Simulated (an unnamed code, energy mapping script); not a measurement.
**NiI2: energy mapping under r²SCAN**

Aim: the exchange couplings of NiI2 from the energies of a few collinear orders, and the ordering temperature that they give.

Program: the unnamed code. Level of theory: r²SCAN; plane waves, collinear spin, no spin–orbit coupling. Results are calculated unless marked as measured.

The database entry behind the starting cell differs from later determinations by our own check (an axis about 0.9 % short against later determinations), so it need not match the best structure at ambient conditions.

### 1. Starting point

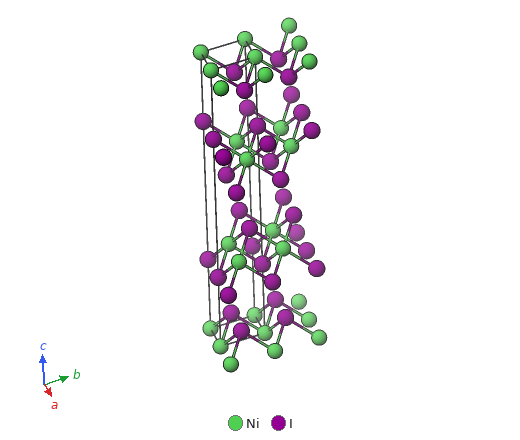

The cell as given, slightly off an axis (nickel green, iodine purple). 2×2×1 cells are drawn. This picture shows the conventional cell, with its axes. Bonds to atoms that aren't drawn are left out. Some periodic images of atoms are drawn too.

As a file:

```cif
data_structure
_symmetry_space_group_name_H-M 'P 1'
_symmetry_Int_Tables_number 1
_cell_length_a 6.9197
_cell_length_b 6.9197
_cell_length_c 6.9197
_cell_angle_alpha 32.667
_cell_angle_beta 32.667
_cell_angle_gamma 32.667
_cell_volume 85.85
loop_
_atom_site_label
_atom_site_type_symbol
_atom_site_fract_x
_atom_site_fract_y
_atom_site_fract_z
_atom_site_occupancy
Ni1 Ni 0.00000 0.00000 0.00000 1
I2 I 0.25000 0.25000 0.25000 1
I3 I 0.75000 0.75000 0.75000 1
```

The meta-GGA has less self-interaction than a GGA and tends to give larger moments than a GGA does.

### 2. Order 1: parallel, cell A of 6 atoms

The parallel order is the zero of energy for this cell and mesh.

File input.yaml:

```yaml
crystal:
  lattice:
    - [-1.946, 3.370570872, 0.0]
    - [-5.838, -3.370570872, 0.0]
    - [1.946, 1.123523624, 6.544666667]
  atoms:
    - { symbol: Ni, position: [0.5, 0.5, 0.0], spin: 2.0 }
    - { symbol: Ni, position: [0.0, 0.0, 0.0], spin: 2.0 }
    - { symbol: I, position: [0.5, 0.75, 0.75] }
    - { symbol: I, position: [0.0, 0.25, 0.75] }
    - { symbol: I, position: [0.5, 0.25, 0.25] }
    - { symbol: I, position: [0.0, 0.75, 0.25] }
magnetization:
  spin_polarized: true
kpoints:
  mp_grid: { grid: [5, 3, 3] }
hamiltonian:
  xc: r2scan
scf:
  occupations: { method: fermi_dirac, width: 0.05 }
output:
  eigenvalues: true
```

Run with:

```sh
$ dft run input.yaml --threads 4 --pin off --max-ram 8192MiB --backend cpu --events-out ev --progress --plain --runs-dir out
```

Numbers of over 12 decimals in the logs are rounded to 6 here.

Log:

```text
Engine: dft, aarch64-unknown-linux-gnu
Pseudopotentials: kind: paw
Pseudopotential: Ni, paw, valence charge 18, recommended cutoff 500 eV (meta_gga), Ni.paw
Pseudopotential: I, paw, valence charge 17, recommended cutoff 500 eV (meta_gga), I.paw
Functional definition: r2SCAN
  parameter k0 = 0.174
  parameter k1 = 0.065
  parameter a1 = 4.9479
  exchange = r2scan_x(k0 = k0, k1 = k1, a1 = a1)
  correlation = r2scan_c
Crystal: 6 atoms, lattice volume = 171.709 Å³
Basis set: ecut = 500 eV, 4345 PW (Γ), exchange–correlation on 120×200×216 points (64 copies of the dense FFT grid, shifted against one another)
Bands: 65, of which v1, the nominal top of the filled ones, is band 52 counted from 1 (51 counted from 0)
Symmetry: 8 space group operations
Space group: R-3m (ITA 166), of the structure as read, at distance tolerance 5.6e-5 Å
Magnetic group: BNS 166.97 (UNI 1327), of the structure as read, at distance tolerance 5.6e-5 Å
k-points: 15 of 45
Non-local potential: Ni, projectors of the file, l = 0: 3, l = 1: 2, l = 2: 3, l = 3: 1
Non-local potential: I, projectors of the file, l = 0: 2, l = 1: 2, l = 2: 2, l = 3: 2
PAW form: soft (Blöchl's): semilocal exchange-correlation on the pseudo side does not see the compensation charge
PAW frozen core: Ni, regenerated for the run's functional (the file was generated under x = pbe(κ = 0.804, μ = 0.219515), c = pbe(β = 0.066725))
PAW frozen core: I, regenerated for the run's functional (the file was generated under x = pbe(κ = 0.804, μ = 0.219515), c = pbe(β = 0.066725))
PAW one-centre angular grid: Ni, 590 points (default); XC on 160 Gauss nodes
PAW one-centre angular grid: I, 590 points (default); XC on 160 Gauss nodes
Initial density: superposition of atomic densities (chi_scale 0.1, normalization cell, long waves kept (reshape's long-wave potential 0.11 eV rms))
Starting moments: Σ|m| = 4 μB on 2 of 6 sites
Initial wavefunctions: pseudopotential atomic-orbital guess
Functional: x = r2scan, c = r2scan; τ floored in thin density (d = 2e-4 eV/Å³)
SCF iter   1: F=—  HF=-41801.749675 eV  |F-HF|=—  |Δ(HF+E_count)|=         —  Δρ=1.06e-1 (↑2.45e-2 ↓1.06e-1)  dr2=3.25e1  dr2_τ=5.70e-2  dr2_m=2.89e0  M=3.332 μB ∫|m|=3.349 μB  β_m=1.00  ethr=3.10e-3  ⟨swp⟩=8.0  Hψ=8196  notcnv=0  defer=10
Mixer restart at iter 1: flushing history
preconditioner: auto → Kerker (q_TF=auto, 2.510 Å⁻¹)  [metal: Δε(μ)=0.021 eV  Ē_g=10.123 eV  σ=0.050 eV  W_gap=0.10  n_scr=52 (ndim 8)  ℏωp=19.6 eV  f_vac=0.045  D(μ)=4.72/eV (n_scr^D=30)]
spin=Collinear: Kerker preconditioning applied to the charge; magnetization (m = ρ↑ − ρ↓) channel mixes plain (no charge-response kernel on spin).
SCF iter   2: F=—  HF=-41802.871523 eV  |F-HF|=—  |Δ(HF+E_count)|=    1.12e0  Δρ=3.03e-2 (↑3.03e-2 ↓2.17e-2)  dr2=6.77e0  dr2_τ=2.26e-2  dr2_m=3.68e-1  M=3.962 μB ∫|m|=4.197 μB  β_m=0.88  ethr=3.10e-3  ⟨swp⟩=3.9  Hψ=4317  notcnv=0  defer=168  κ⁻¹=1.0e0(r=1)
preconditioner: auto → Resta (q_TF=auto, 2.510 Å⁻¹)  ε∞=4.8  [insulator: Δε(μ)=0.182 eV  Ē_g=10.102 eV  σ=0.050 eV  W_gap=0.72  n_scr=52 (ndim 8)  ℏωp=19.6 eV  f_vac=0.040  D(μ)=0.68/eV (n_scr^D=0)  ε∞_Penn≈4.8]
spin=Collinear: Resta preconditioning applied to the charge; magnetization (m = ρ↑ − ρ↓) channel mixes plain (no charge-response kernel on spin).
SCF iter   3: F=—  HF=-41804.069728 eV  |F-HF|=—  |Δ(HF+E_count)|=    1.20e0  Δρ=1.30e-2 (↑1.30e-2 ↓1.24e-2)  dr2=2.13e0  dr2_τ=4.07e-3  dr2_m=5.02e-3  M=3.996 μB ∫|m|=4.340 μB  β_m=1.00  ethr=3.10e-3  ⟨swp⟩=3.0  Hψ=3444  notcnv=0  defer=168  κ⁻¹=7.8e-2(r=2)
SCF iter   4: F=—  HF=-41804.268391 eV  |F-HF|=—  |Δ(HF+E_count)|=   1.99e-1  Δρ=6.79e-3 (↑6.79e-3 ↓4.77e-3)  dr2=2.12e-1  dr2_τ=8.82e-4  dr2_m=4.89e-3  M=3.999 μB ∫|m|=4.339 μB  β_m=1.00  ethr=2.04e-3  ⟨swp⟩=3.2  Hψ=2728  notcnv=0  defer=162  κ⁻¹=4.2e-3(r=3)
SCF iter   5: F=—  HF=-41804.322609 eV  |F-HF|=—  |Δ(HF+E_count)|=         —  Δρ=5.91e-3 (↑2.38e-3 ↓5.91e-3)  dr2=7.02e-2  dr2_τ=1.26e-4  dr2_m=6.55e-3  M=4.000 μB ∫|m|=4.254 μB  β_m=1.00  ethr=2.04e-4  ⟨swp⟩=3.3  Hψ=4195  notcnv=0  defer=164
Mixer restart at iter 5: flushing history
SCF iter   6: F=—  HF=-41804.385537 eV  |F-HF|=—  |Δ(HF+E_count)|=   6.29e-2  Δρ=4.37e-3 (↑2.50e-3 ↓4.37e-3)  dr2=6.04e-2  dr2_τ=1.52e-4  dr2_m=1.58e-3  M=4.000 μB ∫|m|=4.246 μB  β_m=1.00  ethr=6.75e-5  ⟨swp⟩=2.0  Hψ=2233  notcnv=0  defer=164  κ⁻¹=1.0e0(r=1)
SCF iter   7: F=—  HF=-41804.464019 eV  |F-HF|=—  |Δ(HF+E_count)|=   7.85e-2  Δρ=2.12e-3 (↑1.60e-3 ↓2.12e-3)  dr2=2.86e-2  dr2_τ=5.31e-5  dr2_m=1.35e-4  M=4.000 μB ∫|m|=4.233 μB  β_m=1.00  ethr=5.81e-5  ⟨swp⟩=2.1  Hψ=2662  notcnv=0  defer=164  κ⁻¹=1.3e-1(r=2)
SCF iter   8: F=—  HF=-41804.484327 eV  |F-HF|=—  |Δ(HF+E_count)|=   2.03e-2  Δρ=6.79e-4 (↑6.79e-4 ↓6.60e-4)  dr2=3.61e-3  dr2_τ=9.19e-6  dr2_m=7.97e-6  M=4.000 μB ∫|m|=4.229 μB  β_m=1.00  ethr=2.75e-5  ⟨swp⟩=2.4  Hψ=3446  notcnv=0  defer=164  κ⁻¹=1.0e-2(r=3)
SCF iter   9: F=—  HF=-41804.485460 eV  |F-HF|=—  |Δ(HF+E_count)|=   1.13e-3  Δρ=2.48e-4 (↑2.48e-4 ↓2.30e-4)  dr2=3.62e-4  dr2_τ=1.33e-6  dr2_m=1.48e-6  M=4.000 μB ∫|m|=4.235 μB  β_m=1.00  ethr=3.47e-6  ⟨swp⟩=2.0  Hψ=3731  notcnv=0  defer=159  κ⁻¹=8.1e-4(r=4)
SCF iter  10: F=—  HF=-41804.485753 eV  |F-HF|=—  |Δ(HF+E_count)|=   2.93e-4  Δρ=3.39e-4 (↑1.33e-4 ↓3.39e-4)  dr2=3.37e-4  dr2_τ=1.20e-6  dr2_m=2.46e-5  M=4.000 μB ∫|m|=4.233 μB  β_m=1.00  ethr=3.48e-7  ⟨swp⟩=2.0  Hψ=2365  notcnv=0  defer=159  κ⁻¹=4.1e-4(r=5)
SCF iter  11: F=—  HF=-41804.485646 eV  |F-HF|=—  |Δ(HF+E_count)|=   1.07e-4  Δρ=1.50e-4 (↑1.00e-4 ↓1.50e-4)  dr2=1.12e-4  dr2_τ=2.85e-7  dr2_m=2.36e-6  M=4.000 μB ∫|m|=4.233 μB  β_m=1.00  ethr=3.24e-7  ⟨swp⟩=2.0  Hψ=2550  notcnv=0  defer=159  κ⁻¹=4.0e-4(r=6)
SCF iter  12: F=—  HF=-41804.485809 eV  |F-HF|=—  |Δ(HF+E_count)|=   1.63e-4  Δρ=4.77e-5 (↑3.15e-5 ↓4.77e-5)  dr2=8.82e-6  dr2_τ=2.12e-8  dr2_m=4.19e-7  M=4.000 μB ∫|m|=4.233 μB  β_m=1.00  ethr=1.08e-7  ⟨swp⟩=2.0  Hψ=3510  notcnv=0  defer=159  κ⁻¹=4.8e-5(r=7)
SCF iter  13: F=—  HF=-41804.485812 eV  |F-HF|=—  |Δ(HF+E_count)|=   3.05e-6  Δρ=1.72e-5 (↑1.65e-5 ↓1.72e-5)  dr2=1.28e-6  dr2_τ=8.53e-9  dr2_m=5.98e-8  M=4.000 μB ∫|m|=4.234 μB  β_m=1.00  ethr=8.48e-9  ⟨swp⟩=2.0  Hψ=3150  notcnv=0  defer=159  κ⁻¹=1.2e-5(r=8)
SCF iter  14: F=—  HF=-41804.485813 eV  |F-HF|=—  |Δ(HF+E_count)|=   1.43e-6  Δρ=7.88e-6 (↑7.46e-6 ↓7.88e-6)  dr2=2.89e-7  dr2_τ=2.12e-9  dr2_m=7.67e-9  M=4.000 μB ∫|m|=4.234 μB  β_m=1.00  ethr=1.23e-9  ⟨swp⟩=2.5  Hψ=3557  notcnv=0  defer=159  κ⁻¹=2.9e-6(r=8)
SCF iter  15: F=—  HF=-41804.485814 eV  |F-HF|=—  |Δ(HF+E_count)|=   4.76e-7  Δρ=5.93e-6 (↑2.91e-6 ↓5.93e-6)  dr2=8.79e-8  dr2_τ=4.14e-10  dr2_m=1.34e-8  M=4.000 μB ∫|m|=4.234 μB  β_m=1.00  ethr=2.78e-10  ⟨swp⟩=2.0  Hψ=3450  notcnv=0  defer=159  κ⁻¹=1.2e-6(r=8)
SCF iter  16: F=-41804.485814 eV  HF=-41804.485814 eV  |F-HF|=3.14e-9  |Δ(HF+E_count)|=   1.60e-8  Δρ=4.21e-6 (↑1.73e-6 ↓4.21e-6)  dr2=4.07e-8  dr2_τ=1.68e-10  dr2_m=5.25e-9  M=4.000 μB ∫|m|=4.234 μB  ethr=8.45e-11  ⟨swp⟩=10.7  Hψ=9526  notcnv=0
SCF 1 converged in 16 iterations: F = -41804.485814 eV  dr2 = 4.07e-8
  greatest PAW one-centre occupation: 1.003 electrons in one spin orbital (limit 2), on the Ni atom at site 1 (counted from 0), in its partial waves of l = 1
this state was not tested for a lower state beside it, because the mixer in use, unlike msr1, does not test its closes by its own steps (another_mixer; see scf.mixing.algorithm and scf.lower_state_search)
SCF converged after 16 iterations
Magnetization: 3.9999 μB (54.0000 up, 50.0000 down)
Absolute magnetization: 4.2357 μB (∫|ρ↑−ρ↓|, with the PAW one-centre terms)
Spin contamination: 0.0130 ħ² per cell (⟨S²⟩ above its minimum at these occupations)
Per-site moments (μB) at R_I (Å): [(1.437776, 1.146591), (1.437776, 1.146591), (0.193271, 1.146591), (0.193271, 1.146591), (0.193271, 1.146591), (0.193271, 1.146591)]
Free energy (F): -41804.485814 eV
Harris-Foulkes:  -41804.485814 eV  (|F-HF|=3.14e-9)
Internal energy: -41804.485783 eV  (E = F + TS)
E sigma→0 (E₀):  -41804.485798 eV
Entropy (-TS):   -0.000031 eV (-0.005 meV/atom)
Fermi energy:    8.465074 eV
--- Per-component energies (eV) ---
  E_band       = -2412.011413
  E_kinetic    = 1308.840012
  E_local      = -18027.832392  (includes V_loc(G=0)·N_el)
  E_nonlocal   = 934.620547
  E_hartree    = 8477.170204
  E_xc         = -635.344358
  E_vxc        = -781.520659  (∫ρ·V_xc dr)
  E_paw        = -22654.284086  (= ΣΔE_a)
  E_vpaw       = -2848.152616  (= ΣTr[D̂ρ^β])
  E_aug_tail   = 0.000348  (compensation charges beyond the density's cutoff)
  E_vtau       = 47.674495  (kinetic-family band-sum trace: ∫τ·v_τ [+ j·A + Jᵃ·Aᵃ] dr)
  E_ewald      = -11207.348133
  E_core_change = -0.307925  (= ΣΔE_core)
  E_smearing   = -0.000031  (= −TS)
  E_closure    = -0.000000  (closes the sum)
  Σ components = -41804.485814   (vs F -41804.485814, Δ=0.00e0)
--- Band table (eV; the first three rows and the last of 30) ---
  k-point 0 ↑: bands = [... 48 lower, 7.5629, 7.5639, 7.7787, 7.7972, 7.9033, 7.9045, 10.6491, 12.3642, ... 9 higher]
  k-point 1 ↑: bands = [... 48 lower, 6.9932, 7.3959, 7.3968, 7.4883, 8.0563, 8.0575, 11.4502, 13.4083, ... 9 higher]
  k-point 2 ↑: bands = [... 48 lower, 6.6580, 7.1390, 7.6346, 7.7238, 7.8032, 7.8364, 11.6018, 12.9472, ... 9 higher]
  k-point 14 ↓: bands = [... 48 lower, 6.6910, 6.8416, 9.3036, 9.5051, 9.5574, 9.6967, 11.4823, 11.5516, ... 9 higher]
```

Run time: 18 s. Hardware: 4 threads of Arm Neoverse V2, shared host; peak memory 1.2 GiB.

In the SCF lines HF is the Harris–Foulkes energy and dr2 the Hartree energy of the density residual, in eV; the loop may stop once dr2 is under the threshold and the program's other checks hold. Hψ counts applications of the Hamiltonian.

Spin moment in the sphere by atom:

```csv
atom,spin moment in the sphere (μB)
Ni1,1.44
Ni2,1.44
I3,0.19
I4,0.19
I5,0.19
I6,0.19
```

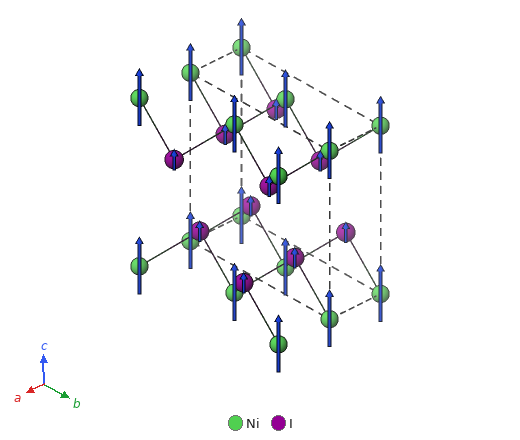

Spin moment in the sphere as arrows, the longest 1.44 μB. Up and down stand for the sign. Arrows give size and sign along the axis of quantisation, drawn up and down the page. Each arrow also spans its atom, so small moments look longer than they are. 2×1×1 cells are drawn. Some periodic images of atoms are drawn too.

The run ends ferromagnetic.

### 3. Order 2: compensated +−, cell A of 6 atoms

This order reverses 4 of the 6 neighbours at 3.89 Å, counted for an average magnetic atom.

input.yaml, as its differences from that of step 2:

```diff
@@ -7,3 +7,3 @@
     - { symbol: Ni, position: [0.5, 0.5, 0.0], spin: 2.0 }
-    - { symbol: Ni, position: [0.0, 0.0, 0.0], spin: 2.0 }
+    - { symbol: Ni, position: [0.0, 0.0, 0.0], spin: -2.0 }
     - { symbol: I, position: [0.5, 0.75, 0.75] }
```

Log:

```text
[...]
Crystal: 6 atoms, lattice volume = 171.709 Å³
Basis set: ecut = 500 eV, 4345 PW (Γ), exchange–correlation on 120×200×216 points (64 copies of the dense FFT grid, shifted against one another)
Bands: 65, of which v1, the nominal top of the filled ones, is band 52 counted from 1 (51 counted from 0)
Symmetry: 4 space group operations
[...]
k-points: 15 of 45
[...]
Starting moments: Σ|m| = 4 μB on 2 of 6 sites
Starting magnetic order: antiferromagnet; a translation exchanges its spin sublattices: spin-degenerate at every k-point
[...]
SCF iter   1: F=—  HF=-41801.705591 eV  |F-HF|=—  |Δ(HF+E_count)|=         —  Δρ=7.76e-2 (↑7.76e-2 ↓7.76e-2)  dr2=3.29e1  dr2_τ=5.72e-2  dr2_m=2.95e0  M=0.000 μB ∫|m|=2.735 μB  β_m=0.30  ethr=3.10e-3  ⟨swp⟩=7.4  Hψ=3987  notcnv=0  defer=15
[...]
SCF iter  17: F=-41804.447063 eV  HF=-41804.447063 eV  |F-HF|=1.41e-8  |Δ(HF+E_count)|=   6.04e-8  Δρ=3.77e-6 (↑3.77e-6 ↓3.77e-6)  dr2=6.94e-8  dr2_τ=3.30e-10  dr2_m=7.66e-9  M=0.000 μB ∫|m|=3.761 μB  ethr=9.62e-11  ⟨swp⟩=11.6  Hψ=4702  notcnv=0
SCF 1 converged in 17 iterations: F = -41804.447063 eV  dr2 = 6.94e-8
[...]
SCF converged after 17 iterations
Magnetization: 0.0000 μB (52.0000 up, 52.0000 down)
Absolute magnetization: 3.7582 μB (∫|ρ↑−ρ↓|, with the PAW one-centre terms)
[...]
Per-site moments (μB) at R_I (Å): [(1.444139, 1.146591), (-1.444139, 1.146591), (-0.064910, 1.146591), (0.064910, 1.146591), (-0.064910, 1.146591), (0.064910, 1.146591)]
Free energy (F): -41804.447063 eV
[...]
Internal energy: -41804.447050 eV  (E = F + TS)
E sigma→0 (E₀):  -41804.447056 eV
Entropy (-TS):   -0.000014 eV (-0.002 meV/atom)
Fermi energy:    8.423278 eV
[...]
--- Band table (eV; the first three rows and the last of 30) ---
  k-point 0 ↑: bands = [... 48 lower, 7.6927, 7.6959, 7.9337, 7.9435, 9.5517, 9.6138, 10.7716, 12.5024, ... 9 higher]
  k-point 1 ↑: bands = [... 48 lower, 7.5119, 7.5285, 7.6996, 7.8706, 9.4977, 9.5099, 11.5897, 13.5653, ... 9 higher]
  k-point 2 ↑: bands = [... 48 lower, 7.0833, 7.3611, 7.7670, 7.9067, 9.4344, 9.4832, 11.7180, 13.0968, ... 9 higher]
  k-point 14 ↓: bands = [... 48 lower, 6.4270, 6.5998, 7.5463, 7.7498, 9.3765, 9.5746, 11.2783, 11.4740, ... 9 higher]
```

It took 14 s on 4 threads; peak memory 1.2 GiB.

Spin moment in the sphere by atom:

```csv
atom,spin moment in the sphere (μB)
Ni1,1.44
Ni2,-1.44
I3,-0.06
I4,0.06
I5,-0.06
I6,0.06
```

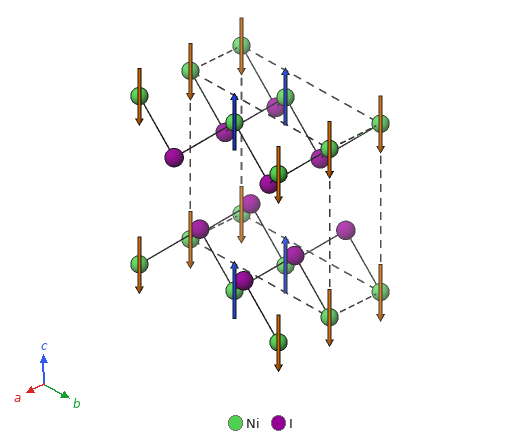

Spin moment in the sphere as arrows, the longest 1.44 μB. Up and down stand for the sign. Arrows give size and sign along the axis of quantisation, drawn up and down the page. The two directions have two colours. 2×1×1 cells are drawn. Some periodic images of atoms are drawn too.

The run ends antiferromagnetic, 19.37 meV a magnetic atom above the parallel order of its cell.

### 4. From energies to couplings

Each energy difference is a sum of couplings weighted by the pairs that the order reverses. A few near shells are fitted to the differences by least squares. Energies are those extrapolated to zero occupation width, not the free energies F.

The orders side by side; each is measured from the parallel order in the same cell and on the same mesh:

```
         order  atoms  energy (meV a magnetic atom)  moments (μB)  moments kept as typed  opposed neighbours at 3.89 Å
      parallel      6                          0.00          1.44                    yes                             0
compensated +−      6                         19.37          1.44                    yes                             4
```

Couplings from the energies, with E = −Σ J e·e over ordered pairs:

```
 pair  distance (Å)  neighbours  J (meV)
Ni–Ni          3.89           6     2.42
```

These orders cannot tell some unfitted shells from fitted ones: the value at 3.89 Å holds J(3.89) + J(6.74); other unfitted shells add to the values wholly or in part. No temperature is drawn.

Limits of this fit: one energy difference fixes this value, which holds the part of every shell that the order reverses.

### 5. Beside the first set of runs

The first set of orders, under PBE+U (6 eV), took 73 s of CPU time summed over its finished orders (seed run apart), these 2 min.

```csv
quantity,this set,first set
"J at 3.89 Å, meV",2.42,0.901
```

The coupling that led in the first set goes from 0.901 to 2.42 meV.

### 6. Summary of results

```
lowest order tried                                              : parallel
largest fitted value (a combination of shells), Ni–Ni at 3.89 Å : 2.42 meV
```

**Reading.** Of the orders tried, NiI2 prefers parallel moments under r²SCAN. How the layers stack magnetically is not fixed by these couplings. Orders that were not tried, spirals among them, may lie lower. The coupling at 3.89 Å is 2.7 times that of the first set, at 1.6 times the CPU time. The largest fitted value is 2.4 meV, at 3.89 Å. It is a combination of shells that these orders cannot split, so neither its size nor its sign can be laid on that pair alone. The orders also reverse pairs at 6.74 and 6.92 Å, which are not fitted, so the fitted values hold their part too. No fitted order reverses the pairs at 7.78 and 7.94 Å, so their coupling is unknown and is set to zero in the model. 1 energy difference fixes 1 coupling with none to spare, so the fit tests nothing. In the fitted orders moments change by up to 0.44 % against the parallel run of the same cell, so their size stays put. With a near shell that the orders cannot separate, no temperature is given.

[Logs and program files are shortened in this print: banners, set-up blocks, solver, clock and traceback lines can be left out without a mark of their own.]

[Logs are printed without paths, hosts, clocks, repeated set-up lines and the standing remarks that a program may print on its own settings, such as how far it seeks lower states.]

[Hosts, paths, dates, database ids (printed as entryN), source tags and the programs' standing remarks are cut or masked in the printed files.]

[Where a cell is said to come from a database of computed structures, the database is the Materials Project.]
